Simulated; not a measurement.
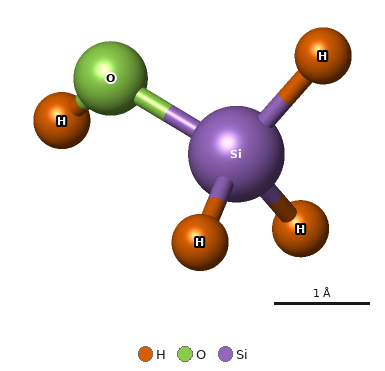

**Figure 1.** The starting structure (ball-and-stick view, seen at a tilt).

# Geometry relaxation of SiH4O

SiH4O, computed with RKS PBE0-D4/def2-TZVP.

Figures and captions count atoms from 1; the log counts them from 0 in places.

## Input
```yaml
crystal:
  periodic: [false, false, false]
  atoms:
    - {symbol: H, position_ang: [-1.029210, 1.208098, -1.374129]}
    - {symbol: O, position_ang: [-1.001690, 0.999725, -0.439609]}
    - {symbol: Si, position_ang: [-1.886963, -0.299090, 0.069423]}
    - {symbol: H, position_ang: [-1.890917, -1.385350, -0.945018]}
    - {symbol: H, position_ang: [-1.265097, -0.768935, 1.329506]}
    - {symbol: H, position_ang: [-3.296130, 0.093993, 0.341725]}
basis:
  gaussian: {orbitals: def2-TZVP}
hamiltonian: {xc: pbe0, dispersion: d4}
relax: {f_tol: 0.005, max_steps: 200}
```

Run on 8 threads of Intel Xeon, 31 GiB of memory available, shared host.

Launched with:
```bash
dft run in.yaml --threads 8 --pin off --events-out ev --progress --plain --max-ram 19148MiB
```

## The program's output
```
Functional definition: PBE0
  name "PBE0"
  cite "Adamo & Barone, J. Chem. Phys. 110, 6158 (1999) doi:10.1063/1.478522"
  cite "Perdew, Burke & Ernzerhof, Phys. Rev. Lett. 77, 3865 (1996) doi:10.1103/PhysRevLett.77.3865"
  parent pbe
  parameter a = 0.25
  parameter kappa = 0.804
  parameter beta = 0.06672455060314922
  exchange = (1 - a)*pbe_x(kappa = kappa, mu = beta*pi^2/3) + a*exact_x
  correlation = pbe_c(beta = beta)
595 factors; their error is unknown
mean field evaluation 1: about -9982.2127 eV, gradient 5.0e1 eV
mean field evaluation 2: about -9974.4600 eV, gradient 8.2e1 eV
mean field evaluation 4: about -9986.1849 eV, gradient 1.1e0 eV
mean field evaluation 8: about -9986.2254 eV, gradient 1.8e-1 eV
mean field -9986.22538169 eV, -366.9870138703 hartree, gradient 4.2e-5 eV, S^2 0.000000; 0 other end points of the search recorded, 0 dependent functions left out
the calculation of the forces begins
reference -9986.22540731 eV, -366.9870148119 hartree; 13, 13 occupied and 79, 79 virtual orbitals, 595 factors
relax step   1: F+E_penalty+E_count = -9986.27836703 eV  Δ(F+E_penalty+E_count) = +0.000e0 eV  max|allowed force component| = 1.951e-1 eV/Å  Δτ_max = 0.0000 Å  (22 SCF iters, accepted)
these checks for a lower state are left out or cut short: starts, cluster_reference, orbital_swaps, neighbouring_geometries, increment
595 factors; their error is unknown
mean field evaluation 16: about -9986.1852 eV, gradient 1.3e0 eV
mean field -9986.22738604 eV, -366.9870875290 hartree, gradient 9.2e-6 eV, S^2 0.000000; 0 other end points of the search recorded, 0 dependent functions left out
the calculation of the forces begins
reference -9986.22741168 eV, -366.9870884711 hartree; 13, 13 occupied and 79, 79 virtual orbitals, 595 factors
relax step   2: F+E_penalty+E_count = -9986.28037903 eV  Δ(F+E_penalty+E_count) = -2.012e-3 eV  max|allowed force component| = 8.331e-2 eV/Å  Δτ_max = 0.0166 Å  (26 SCF iters, accepted)
these checks for a lower state are left out or cut short: starts, cluster_reference, orbital_swaps, neighbouring_geometries, increment
595 factors; their error is unknown
mean field -9986.22886004 eV, -366.9871416975 hartree, gradient 8.9e-6 eV, S^2 0.000000; 0 other end points of the search recorded, 0 dependent functions left out
the calculation of the forces begins
reference -9986.22888569 eV, -366.9871426402 hartree; 13, 13 occupied and 79, 79 virtual orbitals, 595 factors
relax step   3: F+E_penalty+E_count = -9986.28186234 eV  Δ(F+E_penalty+E_count) = -1.483e-3 eV  max|allowed force component| = 9.041e-2 eV/Å  Δτ_max = 0.0256 Å  (26 SCF iters, accepted)
these checks for a lower state are left out or cut short: starts, cluster_reference, orbital_swaps, neighbouring_geometries, increment
595 factors; their error is unknown
mean field evaluation 32: about -9986.2328 eV, gradient 2.1e-1 eV
mean field -9986.23285187 eV, -366.9872883944 hartree, gradient 8.3e-6 eV, S^2 0.000000; 0 other end points of the search recorded, 0 dependent functions left out
the calculation of the forces begins
reference -9986.23287762 eV, -366.9872893407 hartree; 13, 13 occupied and 79, 79 virtual orbitals, 595 factors
relax step   4: F+E_penalty+E_count = -9986.28584906 eV  Δ(F+E_penalty+E_count) = -3.987e-3 eV  max|allowed force component| = 1.988e-2 eV/Å  Δτ_max = 0.0978 Å  (27 SCF iters, accepted)
these checks for a lower state are left out or cut short: starts, cluster_reference, orbital_swaps, neighbouring_geometries, increment
595 factors; their error is unknown
mean field -9986.23324727 eV, -366.9873029252 hartree, gradient 8.4e-6 eV, S^2 0.000000; 0 other end points of the search recorded, 0 dependent functions left out
the calculation of the forces begins
reference -9986.23327307 eV, -366.9873038735 hartree; 13, 13 occupied and 79, 79 virtual orbitals, 595 factors
relax step   5: F+E_penalty+E_count = -9986.28624570 eV  Δ(F+E_penalty+E_count) = -3.966e-4 eV  max|allowed force component| = 8.430e-3 eV/Å  Δτ_max = 0.0295 Å  (26 SCF iters, accepted)
these checks for a lower state are left out or cut short: starts, cluster_reference, orbital_swaps, neighbouring_geometries, increment
595 factors; their error is unknown
mean field -9986.23328700 eV, -366.9873043852 hartree, gradient 8.4e-6 eV, S^2 0.000000; 0 other end points of the search recorded, 0 dependent functions left out
the calculation of the forces begins
reference -9986.23331282 eV, -366.9873053341 hartree; 13, 13 occupied and 79, 79 virtual orbitals, 595 factors
relax step   6: F+E_penalty+E_count = -9986.28628566 eV  Δ(F+E_penalty+E_count) = -3.996e-5 eV  max|allowed force component| = 2.344e-3 eV/Å  Δτ_max = 0.0089 Å  (27 SCF iters, accepted)
595 factors; their error is unknown
mean field evaluation 64: about -9986.2333 eV, gradient 2.5e-3 eV
```

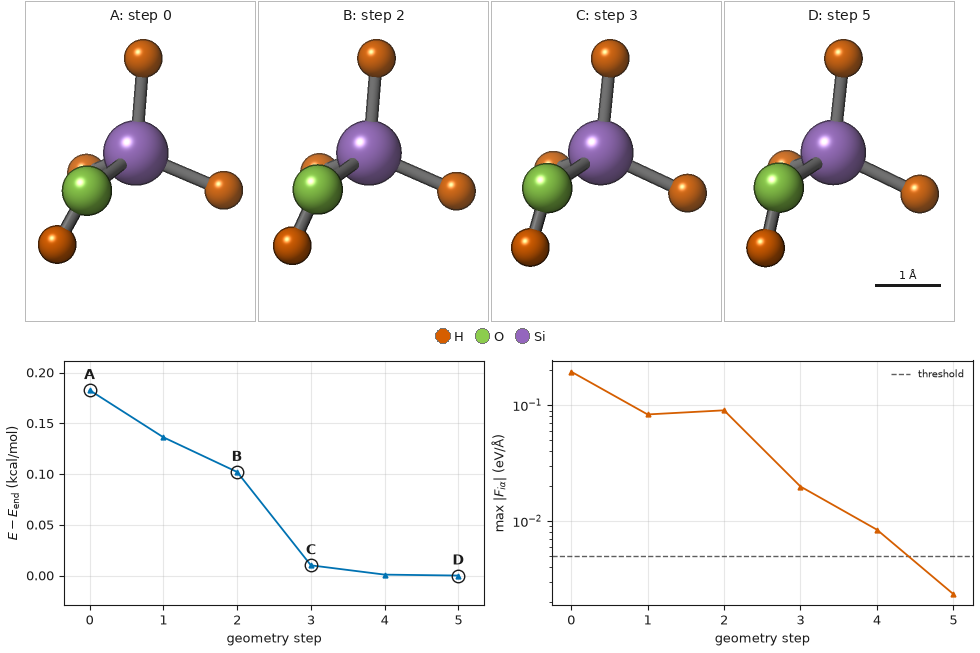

**Figure 2.** Frames of the relaxation (ball-and-stick view, seen at a tilt) above the curves, on which the letters mark them (the first geometry is step 0 here and step 1 in the log).

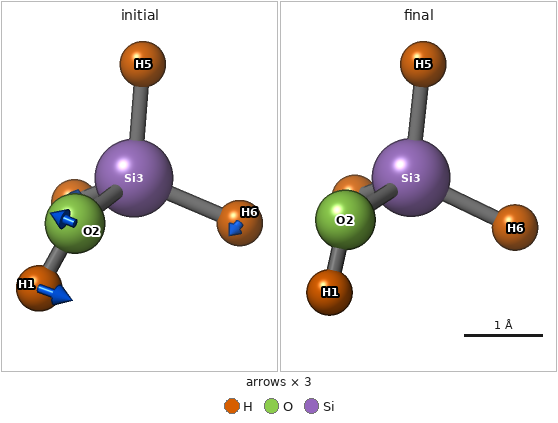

**Figure 3.** Before (left) and after (right) the relaxation, at one scale (ball-and-stick view, seen at a tilt). The blue arrows give the displacements, magnified 3 times. H1 moves most after the best rigid fit: 0.17 Å. By element the largest moves are H 0.17 Å, O 0.13 Å, Si 0.03 Å. Distances before and after: O2–Si3 1.652 → 1.648 Å. Over 5 geometry steps the energy falls by 0.18 kcal/mol. The largest force component goes from 0.2 to 0.0023 eV/Å. (Atoms are counted from 1 in the order of the input.)

```
mean field -9986.23328700 eV, -366.9873043852 hartree, gradient 4.4e-5 eV, S^2 0.000000; 1 other end points of the search recorded, 0 dependent functions left out
the calculation of the forces begins
reference -9986.23331282 eV, -366.9873053341 hartree; 13, 13 occupied and 79, 79 virtual orbitals, 595 factors
Total energy: -9986.28631148 eV, -366.9892529988 hartree
Atom 0 at    -1.140544     1.325479    -1.313304 Å, force    -0.000329    -0.000044     0.001501 eV/Å
Atom 1 at    -0.912656     0.913435    -0.479506 Å, force    -0.000651    -0.001114    -0.000460 eV/Å
Atom 2 at    -1.869254    -0.315575     0.059039 Å, force     0.001488     0.002344    -0.001719 eV/Å
Atom 3 at    -1.898537    -1.450845    -0.903917 Å, force    -0.000107    -0.000959     0.000529 eV/Å
Atom 4 at    -1.277439    -0.758545     1.341728 Å, force    -0.000343    -0.000171     0.000013 eV/Å
Atom 5 at    -3.271576     0.134493     0.277857 Å, force    -0.000058    -0.000055     0.000137 eV/Å
Dipole moment:    -0.145752     0.046615    -0.237219 e Å
```

## Trajectory as extended XYZ (Å, eV, eV/Å), 6 frames, from step=1 to step=6
```
6
Properties=species:S:1:pos:R:3:forces:R:3 step=1 energy=-9986.27837
H    -1.0292    1.2081   -1.3741   -0.0118   0.0299   0.0298
O    -1.0017    0.9997   -0.4396   -0.0044  -0.1405  -0.0384
Si   -1.8870   -0.2991    0.0694    0.0006   0.1951   0.0716
H    -1.8909   -1.3854   -0.9450    0.0216  -0.0314  -0.0309
H    -1.2651   -0.7689    1.3295    0.0071  -0.0155  -0.0168
H    -3.2961    0.0940    0.3417   -0.0131  -0.0375  -0.0152
6
Properties=species:S:1:pos:R:3:forces:R:3 step=2 energy=-9986.28038
H    -1.0400    1.2156   -1.3729   -0.0122   0.0231   0.0359
O    -0.9886    0.9902   -0.4432   -0.0237  -0.0833  -0.0164
Si   -1.8885   -0.2943    0.0730    0.0471   0.0634  -0.0107
H    -1.8879   -1.3850   -0.9394   -0.0032  -0.0153  -0.0131
H    -1.2643   -0.7725    1.3285   -0.0111   0.0165   0.0051
H    -3.3007    0.0944    0.3359    0.0031  -0.0044  -0.0008
6
Properties=species:S:1:pos:R:3:forces:R:3 step=3 energy=-9986.28186
H    -1.0593    1.2316   -1.3675   -0.0010   0.0051   0.0904
O    -0.9708    0.9749   -0.4476   -0.0249  -0.0058  -0.0723
Si   -1.8859   -0.2946    0.0728    0.0434  -0.0361  -0.0386
H    -1.8873   -1.3909   -0.9364   -0.0128   0.0000   0.0153
H    -1.2684   -0.7704    1.3320   -0.0072   0.0189   0.0086
H    -3.2982    0.0978    0.3285    0.0024   0.0179  -0.0035
6
Properties=species:S:1:pos:R:3:forces:R:3 step=4 energy=-9986.28585
H    -1.1149    1.3032   -1.3309   -0.0177   0.0028  -0.0084
O    -0.9290    0.9302   -0.4692    0.0106  -0.0134   0.0199
Si   -1.8742   -0.3107    0.0623   -0.0002   0.0015  -0.0076
H    -1.8972   -1.4362   -0.9129    0.0015   0.0027   0.0045
H    -1.2746   -0.7606    1.3393   -0.0013   0.0031  -0.0032
H    -3.2801    0.1224    0.2933    0.0072   0.0034  -0.0051
6
Properties=species:S:1:pos:R:3:forces:R:3 step=5 energy=-9986.28625
H    -1.1355    1.3194   -1.3173   -0.0006   0.0068  -0.0041
O    -0.9157    0.9176   -0.4765   -0.0015  -0.0035  -0.0008
Si   -1.8703   -0.3140    0.0594    0.0019  -0.0055   0.0084
H    -1.8982   -1.4472   -0.9059    0.0008  -0.0011  -0.0028
H    -1.2770   -0.7589    1.3407    0.0001  -0.0006   0.0018
H    -3.2734    0.1316    0.2814   -0.0008   0.0039  -0.0024
6
Properties=species:S:1:pos:R:3:forces:R:3 step=6 energy=-9986.28629
H    -1.1405    1.3255   -1.3133   -0.0003   0.0000   0.0015
O    -0.9127    0.9134   -0.4795   -0.0007  -0.0011  -0.0005
Si   -1.8693   -0.3156    0.0590    0.0015   0.0023  -0.0017
H    -1.8985   -1.4508   -0.9039   -0.0001  -0.0010   0.0005
H    -1.2774   -0.7585    1.3417   -0.0003  -0.0002   0.0000
H    -3.2716    0.1345    0.2779   -0.0001  -0.0001   0.0001
```

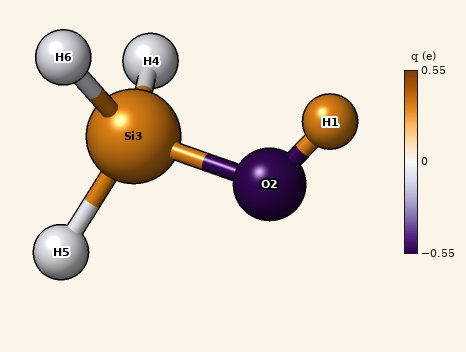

**Figure 4.** Mulliken charges, as the colour of each atom (ball-and-stick view, seen at a tilt; atoms are numbered from 1 in the order of the input; Mulliken charges depend strongly on the basis). By element: H −0.05 to +0.32, O −0.53 and Si +0.33 e.

## Results in brief

```tsv
quantity	value
outcome	converged
total energy	−9986.2863 eV
mean-field energy	−9986.2333 eV
dispersion energy	−0.0530 eV
SCF solution under orbital rotations	stable
largest force (length of the vector) at the end	0.003 eV/Å
dipole moment	1.36 D
wall time	1.3 s (CPU time 6.8 s)
peak memory	0.53 GiB
```
